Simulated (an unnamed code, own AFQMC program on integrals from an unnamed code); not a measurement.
# AlB (singlet): AFQMC on the coupled-cluster ladder at distance B1–Al2 = 2.486 Å, cc-pVDZ

How near does AFQMC come to the top of the ladder for AlB (singlet)?

Method: cc-pVDZ, frozen cores; program: unnamed code, Gaussian basis, and an in-house AFQMC program on its integrals; all values are calculated.

To be run: Full CI; CCSD(T) on RHF; PBE (unrestricted); Full CI; CCSDT(Q) on RHF; r2SCAN (unrestricted); CCSDTQ on RHF; PBE0 (unrestricted); B3LYP (unrestricted); wB97M-V (unrestricted); B2PLYP (unrestricted); Phaseless AFQMC, CISD trial on RHF; Phaseless AFQMC, CISD trial on RHF; Free-projection AFQMC, first-order trial on RHF; UHF; CCSD(T) on UHF; Full CI in the symmetry of the determinant; CCSDT(Q) on UHF; CCSDTQ on UHF; Phaseless AFQMC, CISD trial on UHF.

7 further runs of the same task are left out: 7 that didn't finish. Runs told in other sessions of the task aren't counted.

## Step 1: What is computed

The geometry derives from a PBE0/def2-TZVP stationary point (not a proven minimum). One bond is set to the value named and the two fragments are kept rigid.

2 atoms, charge 0, spin multiplicity 1.

Atoms are counted from 1 here; the program's logs count them from 0.

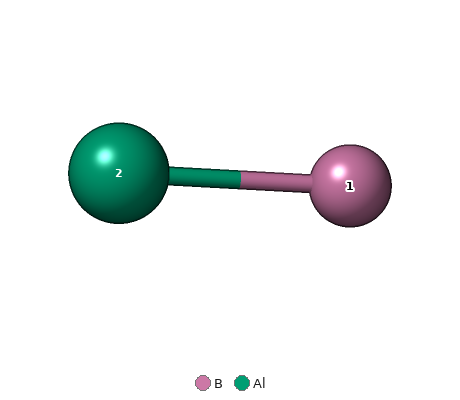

The geometry (boron pink, aluminium teal); atoms are numbered from 1 in the order of the file.

## Step 2: Full CI

in.yaml

```yaml
crystal:
  periodic: [false, false, false]
  atoms:
    - {symbol: B, position_ang: [0.000000, 0.000000, 0.000000]}
    - {symbol: Al, position_ang: [0.000000, 0.000000, 2.486000]}
basis:
  gaussian: {orbitals: cc-pVDZ}
correlation: {method: fci, electrons: outside_noble_gas}
```

Started as:

```
dft run in.yaml --threads 1 --pin off --events-out ev --progress --plain --max-ram 24576MiB --backend cuda --devices 0, --max-vram 18GiB
```

Standard output, cut to the lines that bear on the results:

```text
Functional definition: HF
  name "HF"
  cite "Fock, Z. Phys. 61, 126 (1930) doi:10.1007/BF01340294"
  parent pbe
[...]
574 factors; integrals over basis functions are off by at most 1.8e-7 eV
[...]
mean field -7249.32938270 eV, -266.4079410422 hartree, gradient 8.2e-7 eV, S^2 0.000000; 7 other end points of the search recorded, 0 dependent functions left out; unrestricted orbitals would lower it
determinant -7249.32938270 eV, -266.4079410422 hartree, with singles and doubles -7252.97884775 eV, -266.5420564090 hartree
determinant -7248.29397450 eV, -266.3698904929 hartree, with singles and doubles -7252.53056266 eV, -266.5255822361 hartree
determinant -7249.32938270 eV, -266.4079410422 hartree, with singles and doubles -7252.98313584 eV, -266.5422139937 hartree
determinant -7248.29397450 eV, -266.3698904929 hartree, with singles and doubles -7252.54197626 eV, -266.5260016781 hartree
6 core orbitals not correlated: weight in the atoms' cores, before any rotation towards them, 1.000 or more for the frozen orbitals, at most 0.000 for the correlated occupied ones
reference -7249.32938270 eV, -266.4079410422 hartree; 3, 3 occupied and 23, 23 virtual orbitals, 574 factors
state -7253.16722140 eV, -266.5489790130 hartree
Total energy: -7253.16722140 eV, -266.5489790130 hartree
```

Wall time 9 s (1 × NVIDIA H100 80GB HBM3 with 1 thread of AMD EPYC 7R13 (Zen 3), shared host); peak host memory 1.5 GiB.

From the report: 1,690,944 determinants, symmetry A1.

## Step 3: CCSD(T) on RHF

Edit in.yaml of step 2 so:

```diff
@@ -7,2 +7,3 @@
   gaussian: {orbitals: cc-pVDZ}
-correlation: {method: fci, electrons: outside_noble_gas}
+magnetization: {spin_polarized: false}
+correlation: {method: ccsd_t, electrons: outside_noble_gas, hamiltonian_folder: ham}
```

Same command.

Standard output, cut to the lines that bear on the results:

```text
Functional definition: HF
  name "HF"
  cite "Fock, Z. Phys. 61, 126 (1930) doi:10.1007/BF01340294"
  parent pbe
[...]
315 factors; integrals over basis functions are off by at most 9.2e-4 eV
[...]
mean field -7249.32938552 eV, -266.4079411459 hartree, gradient 1.1e-6 eV, S^2 0.000000; 8 other end points of the search recorded, 0 dependent functions left out; unrestricted orbitals would lower it
[...]
6 core orbitals not correlated: weight in the atoms' cores, before any rotation towards them, 1.000 or more for the frozen orbitals, at most 0.000 for the correlated occupied ones
reference -7249.32938552 eV, -266.4079411459 hartree; 3, 3 occupied and 23, 23 virtual orbitals, 315 factors
second order -2.50363136 eV of doubles, -0.00000000 eV of singles
cycle   1  -3.65373969 eV  change   -3.3e-6 eV  update   2.2e-6
perturbative correction -0.10860283 eV, -0.0039910804 hartree
Total energy: -7253.09172804 eV, -266.5462046833 hartree
```

It took 2.8 s on 1 × NVIDIA H100 80GB HBM3 with 1 thread of AMD EPYC 7R13 (Zen 3), shared host; peak host memory 1.5 GiB.

From the report: correlation -3.7623 eV; T1 0.018; largest double amplitude 0.10.

This run also writes the integrals to the folder ham.

## Step 4: PBE (unrestricted)

in.yaml

```yaml
crystal:
  periodic: [false, false, false]
  atoms:
    - {symbol: B, position_ang: [0.000000, 0.000000, 0.000000]}
    - {symbol: Al, position_ang: [0.000000, 0.000000, 2.486000]}
basis:
  gaussian: {orbitals: cc-pVDZ}
magnetization: {spin_polarized: true, initial_magnetization: 0}
hamiltonian: {xc: {name: PBE}}
output: {orbitals: {seedname: orbitals}}
```

Started as:

```
dft run in.yaml --threads 1 --pin off --events-out ev --progress --plain --max-ram 8192MiB --backend cpu
```

Standard output, cut to the lines that bear on the results:

```text
Functional definition: PBE
  name "PBE"
  cite "Perdew, Burke & Ernzerhof, Phys. Rev. Lett. 77, 3865 (1996) doi:10.1103/PhysRevLett.77.3865"
  parent pbe
[...]
315 factors; integrals over basis functions are off by at most 9.2e-4 eV
[...]
mean field -7262.69917232 eV, -266.8992717483 hartree, gradient 6.3e-6 eV, S^2 1.023224; 22 other end points of the search recorded, 0 dependent functions left out
reference -7262.69920026 eV, -266.8992727751 hartree; 9, 9 occupied and 23, 23 virtual orbitals, 315 factors
Total energy: -7262.69920026 eV, -266.8992727751 hartree
```

Wall time 4.8 s (1 thread of AMD EPYC 7R13 (Zen 3), shared host); peak memory 1.5 GiB.

From the report: ⟨S²⟩ of the determinant 1.023 (pure singlet: 0.00). The determinant of PBE (⟨S²⟩ 1.02) is far from a pure spin state, so its energy mixes those of several spin states; that is harmless only where they are near-degenerate.

## Step 5: Full CI

in.yaml

```yaml
hamiltonian:
  integrals:
    folder: ../ham
correlation: {method: fci}
```

Started as:

```
dft run in.yaml --threads 1 --pin off --events-out ev --progress --plain --max-ram 24576MiB --backend cuda --devices 0, --max-vram 18GiB
```

Standard output:

```text
Functional definition: HF
  name "HF"
  cite "Fock, Z. Phys. 61, 126 (1930) doi:10.1007/BF01340294"
  parent pbe
  exchange = exact_x
  correlation = 0
reference -7249.32938552 eV, -266.4079411459 hartree; 3, 3 occupied and 23, 23 virtual orbitals, 315 factors
state -7253.16720827 eV, -266.5489785305 hartree
Total energy: -7253.16720827 eV, -266.5489785305 hartree
```

Run time: 4.5 s. Hardware: 1 × NVIDIA H100 80GB HBM3 with 1 thread of AMD EPYC 7R13 (Zen 3), shared host; peak host memory 1.5 GiB.

From the report: 1,690,944 determinants.

## Step 6: CCSDT(Q) on RHF

in.yaml

```yaml
crystal:
  periodic: [false, false, false]
  atoms:
    - {symbol: B, position_ang: [0.000000, 0.000000, 0.000000]}
    - {symbol: Al, position_ang: [0.000000, 0.000000, 2.486000]}
basis:
  gaussian: {orbitals: cc-pVDZ}
magnetization: {spin_polarized: false}
correlation: {method: ccsdt_q, electrons: outside_noble_gas}
```

Same command.

Standard output, cut to the lines that bear on the results:

```text
Functional definition: HF
  name "HF"
  cite "Fock, Z. Phys. 61, 126 (1930) doi:10.1007/BF01340294"
  parent pbe
[...]
574 factors; integrals over basis functions are off by at most 1.8e-7 eV
[...]
mean field -7249.32938270 eV, -266.4079410422 hartree, gradient 8.2e-7 eV, S^2 0.000000; 8 other end points of the search recorded, 0 dependent functions left out; unrestricted orbitals would lower it
[...]
reference -7249.32938270 eV, -266.4079410422 hartree; 3, 3 occupied and 23, 23 virtual orbitals, 574 factors
second order -2.50366616 eV of doubles, -0.00000000 eV of singles
cycle   1  -3.18318240 eV  change   -6.8e-1 eV  update   9.8e-2
[...]
cycle  27  -3.80546031 eV  change   -3.9e-7 eV  update   3.1e-7
perturbative correction -0.01707892 eV, -0.0006276389 hartree
Total energy: -7253.15192193 eV, -266.5484167681 hartree
```

Wall time 4 s (1 × NVIDIA H100 80GB HBM3 with 1 thread of AMD EPYC 7R13 (Zen 3), shared host); peak host memory 1.5 GiB.

From the report: correlation -3.8225 eV; T1 0.019; largest double amplitude 0.18.

## Step 7: r2SCAN (unrestricted)

Edit in.yaml of step 6 so:

```diff
@@ -7,3 +7,3 @@
   gaussian: {orbitals: cc-pVDZ}
-magnetization: {spin_polarized: false}
-correlation: {method: ccsdt_q, electrons: outside_noble_gas}
+magnetization: {spin_polarized: true, initial_magnetization: 0}
+hamiltonian: {xc: {name: r2SCAN}}
```

Started as:

```
dft run in.yaml --threads 1 --pin off --events-out ev --progress --plain --max-ram 8192MiB --backend cpu
```

Standard output, cut to the lines that bear on the results:

```text
Functional definition: r2SCAN
  name "r2SCAN"
  cite "Furness, Kaplan, Ning, Perdew & Sun, J. Phys. Chem. Lett. 11, 8208 (2020) doi:10.1021/acs.jpclett.0c02405"
  cite "Furness, Kaplan, Ning, Perdew & Sun, J. Phys. Chem. Lett. 11, 9248 (2020) doi:10.1021/acs.jpclett.0c03077"
  parent r2scan
[...]
315 factors; integrals over basis functions are off by at most 9.2e-4 eV
[...]
mean field -7266.18164413 eV, -267.0272502271 hartree, gradient 3.0e-6 eV, S^2 1.069691; 20 other end points of the search recorded, 0 dependent functions left out
reference -7266.18165549 eV, -267.0272506444 hartree; 9, 9 occupied and 23, 23 virtual orbitals, 315 factors
Total energy: -7266.18165549 eV, -267.0272506444 hartree
```

Wall time 11 s (1 thread of AMD EPYC 7R13 (Zen 3), shared host); peak memory 1.5 GiB.

From the report: ⟨S²⟩ of the determinant 1.070 (pure singlet: 0.00). The determinant of r2SCAN (⟨S²⟩ 1.07) is far from a pure spin state, so its energy mixes those of several spin states; that is harmless only where they are near-degenerate.

## Step 8: CCSDTQ on RHF

Edit in.yaml of step 7 so:

```diff
@@ -7,3 +7,3 @@
   gaussian: {orbitals: cc-pVDZ}
-magnetization: {spin_polarized: true, initial_magnetization: 0}
-hamiltonian: {xc: {name: r2SCAN}}
+magnetization: {spin_polarized: false}
+correlation: {method: ccsdtq, electrons: outside_noble_gas}
```

Started as:

```
dft run in.yaml --threads 1 --pin off --events-out ev --progress --plain --max-ram 24576MiB --backend cuda --devices 0, --max-vram 18GiB
```

Standard output, cut to the lines that bear on the results:

```text
Functional definition: HF
  name "HF"
  cite "Fock, Z. Phys. 61, 126 (1930) doi:10.1007/BF01340294"
  parent pbe
[...]
574 factors; integrals over basis functions are off by at most 1.8e-7 eV
[...]
mean field -7249.32938270 eV, -266.4079410422 hartree, gradient 8.2e-7 eV, S^2 0.000000; 8 other end points of the search recorded, 0 dependent functions left out; unrestricted orbitals would lower it
[...]
6 core orbitals not correlated: weight in the atoms' cores, before any rotation towards them, 1.000 or more for the frozen orbitals, at most 0.000 for the correlated occupied ones
reference -7249.32938270 eV, -266.4079410422 hartree; 3, 3 occupied and 23, 23 virtual orbitals, 574 factors
second order -2.50366616 eV of doubles, -0.00000000 eV of singles
cycle   1  -3.18318240 eV  change   -6.8e-1 eV  update   9.8e-2
[...]
cycle  29  -3.83587350 eV  change    3.5e-7 eV  update   5.2e-7
Total energy: -7253.16525620 eV, -266.5489067932 hartree
```

Run time: 5.5 s. Hardware: 1 × NVIDIA H100 80GB HBM3 with 1 thread of AMD EPYC 7R13 (Zen 3), shared host; peak host memory 1.5 GiB.

From the report: correlation -3.8359 eV; T1 0.019; largest double amplitude 0.24.

## Step 9: PBE0 (unrestricted)

in.yaml

```yaml
crystal:
  periodic: [false, false, false]
  atoms:
    - {symbol: B, position_ang: [0.000000, 0.000000, 0.000000]}
    - {symbol: Al, position_ang: [0.000000, 0.000000, 2.486000]}
basis:
  gaussian: {orbitals: cc-pVDZ}
magnetization: {spin_polarized: true, initial_magnetization: 0}
hamiltonian: {xc: {name: PBE0}}
output: {orbitals: {seedname: orbitals}}
```

Started as:

```
dft run in.yaml --threads 1 --pin off --events-out ev --progress --plain --max-ram 8192MiB --backend cpu
```

Standard output, cut to the lines that bear on the results:

```text
Functional definition: PBE0
  name "PBE0"
  cite "Adamo & Barone, J. Chem. Phys. 110, 6158 (1999) doi:10.1063/1.478522"
  cite "Perdew, Burke & Ernzerhof, Phys. Rev. Lett. 77, 3865 (1996) doi:10.1103/PhysRevLett.77.3865"
  parent pbe
[...]
315 factors; integrals over basis functions are off by at most 9.2e-4 eV
[...]
mean field -7263.42043954 eV, -266.9257778297 hartree, gradient 9.1e-6 eV, S^2 1.035384; 15 other end points of the search recorded, 0 dependent functions left out
reference -7263.42046069 eV, -266.9257786072 hartree; 9, 9 occupied and 23, 23 virtual orbitals, 315 factors
Total energy: -7263.42046069 eV, -266.9257786072 hartree
```

Wall time 3.3 s (1 thread of AMD EPYC 7R13 (Zen 3), shared host); peak memory 1.5 GiB.

From the report: ⟨S²⟩ of the determinant 1.035 (pure singlet: 0.00). The determinant of PBE0 (⟨S²⟩ 1.04) is far from a pure spin state, so its energy mixes those of several spin states; that is harmless only where they are near-degenerate.

## Step 10: B3LYP (unrestricted)

Edit in.yaml of step 9 so:

```diff
@@ -8,3 +8,2 @@
 magnetization: {spin_polarized: true, initial_magnetization: 0}
-hamiltonian: {xc: {name: PBE0}}
-output: {orbitals: {seedname: orbitals}}
+hamiltonian: {xc: {name: B3LYP}}
```

The command is unchanged.

Standard output, cut to the lines that bear on the results:

```text
Functional definition: B3LYP
  name "B3LYP"
  cite "Stephens, Devlin, Chabalowski & Frisch, J. Phys. Chem. 98, 11623 (1994) doi:10.1021/j100096a001"
  cite "Becke, Phys. Rev. A 38, 3098 (1988) doi:10.1103/PhysRevA.38.3098"
  cite "Lee, Yang & Parr, Phys. Rev. B 37, 785 (1988) doi:10.1103/PhysRevB.37.785"
  cite "Vosko, Wilk & Nusair, Can. J. Phys. 58, 1200 (1980) doi:10.1139/p80-159"
[...]
315 factors; integrals over basis functions are off by at most 9.2e-4 eV
[...]
mean field -7268.23754946 eV, -267.1028033541 hartree, gradient 6.6e-6 eV, S^2 1.010314; 19 other end points of the search recorded, 0 dependent functions left out
reference -7268.23772756 eV, -267.1028098993 hartree; 9, 9 occupied and 23, 23 virtual orbitals, 315 factors
Total energy: -7268.23772756 eV, -267.1028098993 hartree
```

Wall time 3.7 s (1 thread of AMD EPYC 7R13 (Zen 3), shared host); peak memory 1.5 GiB.

From the report: ⟨S²⟩ of the determinant 1.010 (pure singlet: 0.00). The determinant of B3LYP (⟨S²⟩ 1.01) is far from a pure spin state, so its energy mixes those of several spin states; that is harmless only where they are near-degenerate.

## Step 11: wB97M-V (unrestricted)

Edit in.yaml of step 10 so:

```diff
@@ -8,2 +8,3 @@
 magnetization: {spin_polarized: true, initial_magnetization: 0}
-hamiltonian: {xc: {name: B3LYP}}
+hamiltonian: {xc: {name: wB97M-V}}
+output: {orbitals: {seedname: orbitals}}
```

The command is unchanged.

Standard output, cut to the lines that bear on the results:

```text
Functional definition: wB97M-V
  name "wB97M-V"
  cite "Mardirossian & Head-Gordon, J. Chem. Phys. 144, 214110 (2016) doi:10.1063/1.4952647"
  cite "Becke, J. Chem. Phys. 107, 8554 (1997) doi:10.1063/1.475007"
  cite "Vydrov & Van Voorhis, J. Chem. Phys. 133, 244103 (2010) doi:10.1063/1.3521275"
  # Of w^i u^j: cxij and so on, Table III.
[...]
  gx(w, u) = 1 - cx + cx01*u + cx10*w
[...]
315 factors; integrals over basis functions are off by at most 9.2e-4 eV
112 factors; integrals over basis functions are off by at most 1.2e-5 eV
[...]
mean field -7266.68439121 eV, -267.0457258415 hartree, gradient 6.1e-6 eV, S^2 0.893527; 9 other end points of the search recorded, 0 dependent functions left out
reference -7266.68442240 eV, -267.0457269875 hartree; 9, 9 occupied and 23, 23 virtual orbitals, 315 factors
Total energy: -7266.68442240 eV, -267.0457269875 hartree
```

Run time: 8 s. Hardware: 1 thread of AMD EPYC 7R13 (Zen 3), shared host; peak memory 1.5 GiB.

From the report: ⟨S²⟩ of the determinant 0.894 (pure singlet: 0.00). The determinant of wB97M-V (⟨S²⟩ 0.89) is far from a pure spin state, so its energy mixes those of several spin states; that is harmless only where they are near-degenerate.

## Step 12: B2PLYP (unrestricted)

Edit in.yaml of step 11 so:

```diff
@@ -8,3 +8,3 @@
 magnetization: {spin_polarized: true, initial_magnetization: 0}
-hamiltonian: {xc: {name: wB97M-V}}
-output: {orbitals: {seedname: orbitals}}
+hamiltonian: {xc: {name: B2PLYP}}
+correlation: {electrons: outside_noble_gas}
```

Same command.

Standard output, cut to the lines that bear on the results:

```text
Functional definition: B2PLYP
  name "B2PLYP"
  cite "Grimme, J. Chem. Phys. 124, 034108 (2006) doi:10.1063/1.2148954"
  cite "Becke, Phys. Rev. A 38, 3098 (1988) doi:10.1103/PhysRevA.38.3098"
  cite "Lee, Yang & Parr, Phys. Rev. B 37, 785 (1988) doi:10.1103/PhysRevB.37.785"
[...]
315 factors; integrals over basis functions are off by at most 9.2e-4 eV
[...]
mean field -7262.71382438 eV, -266.8998102019 hartree, gradient 2.9e-6 eV, S^2 1.041439; 11 other end points of the search recorded, 0 dependent functions left out
6 core orbitals not correlated: weight in the atoms' cores, before any rotation towards them, 1.000 or more for the frozen orbitals, at most 0.000 for the correlated occupied ones
reference -7262.71393798 eV, -266.8998143766 hartree; 3, 3 occupied and 23, 23 virtual orbitals, 315 factors
second order -2.83978497 eV of doubles, -0.00000000 eV of singles
Total energy: -7263.48067992 eV, -266.9279916232 hartree
```

Run time: 2.4 s. Hardware: 1 thread of AMD EPYC 7R13 (Zen 3), shared host; peak memory 1.5 GiB.

From the report: ⟨S²⟩ of the determinant 1.041 (pure singlet: 0.00). The determinant of B2PLYP (⟨S²⟩ 1.04) is far from a pure spin state, so its energy mixes those of several spin states; that is harmless only where they are near-degenerate.

## Step 13: Phaseless AFQMC, CISD trial on RHF

It reads the integrals that the CCSD(T) run on this determinant wrote.

Started as:

```
afqmc ham --method phaseless --trial cisd --walkers 4000 --populations 20 --least-time 60 --time-step 0.005 --steps-per-block 50 --equilibration-blocks 28 --max-blocks 4000 --target-error 0.00015 --factor-cut 1e-05 --seed 108 --release-times 0.24,0.51,0.99,1.62,2.4 --release-step 0.03 --release-every 3 --taylor-order 6
```

Standard output:

```text
orbitals 26  electrons 3 3  factors 173 of 315
reference energy -266.40794115 Eh
CCSD correlation -0.13427213 Eh in 16 cycles, weight of the determinant in the CISD state 0.8315
energy of the start -266.542213 Eh
 block  time / (1/Eh)  mean weight  energy / Eh
     1     0.250  0.9999  -266.540725
     2     0.500  0.9999  -266.540501
     3     0.750  0.9999  -266.540801
     4     1.000  1.0000  -266.541276
     5     1.250  1.0000  -266.541745
     6     1.500  0.9999  -266.542244
     7     1.750  0.9999  -266.542526
     8     2.000  0.9998  -266.543420
     9     2.250  0.9997  -266.543606
    10     2.500  1.0001  -266.544385
    11     2.750  1.0000  -266.544764
    13     3.250  0.9998  -266.545470
    15     3.750  1.0000  -266.545722
    17     4.250  1.0000  -266.545977
    19     4.750  1.0001  -266.545853
    21     5.250  0.9998  -266.545176
    23     5.750  1.0001  -266.546217
    25     6.250  0.9999  -266.545722
    27     6.750  1.0002  -266.545695
    29     7.250  0.9997  -266.546397
    31     7.750  1.0001  -266.546746
    33     8.250  1.0000  -266.546937
    35     8.750  0.9994  -266.547026
    37     9.250  0.9999  -266.548205
    39     9.750  0.9999  -266.547084
    41    10.250  1.0001  -266.546340
    43    10.750  1.0000  -266.546113
    45    11.250  0.9998  -266.546124
    47    11.750  1.0000  -266.546426
    49    12.250  1.0001  -266.546396
    51    12.750  1.0000  -266.546553
    53    13.250  1.0000  -266.546417
    55    13.750  1.0001  -266.546196
    57    14.250  0.9999  -266.546230
    59    14.750  1.0001  -266.547299
    61    15.250  1.0003  -266.546735
    63    15.750  1.0000  -266.546529
    65    16.250  1.0001  -266.547105
    67    16.750  1.0002  -266.546704
    69    17.250  0.9999  -266.546768
    71    17.750  1.0002  -266.546422
    73    18.250  1.0001  -266.546817
    75    18.750  0.9999  -266.547259
    77    19.250  1.0001  -266.547453
    79    19.750  1.0001  -266.547145
    81    20.250  1.0000  -266.546939
    83    20.750  0.9998  -266.547959
    85    21.250  1.0000  -266.546861
    87    21.750  1.0001  -266.546706
error from the spread of 20 populations
released: time / (1/Eh)  energy / Eh  error  mean overlap
  0.24  -266.547045  0.000134  1.0002
  0.51  -266.547232  0.000109  1.0011
  0.99  -266.547578  0.000105  1.0006
  1.62  -266.547703  0.000127  0.9976
  2.40  -266.548030  0.000162  0.9949
energy -266.546822 +/- 0.000131 Eh
```

Energy -7253.1085 ± 0.0036 eV. Caveats: constraint bias not in the error.

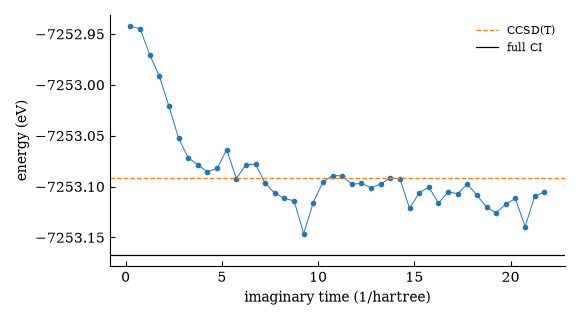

Block energies along the walk.

[end of part 1 of 2]
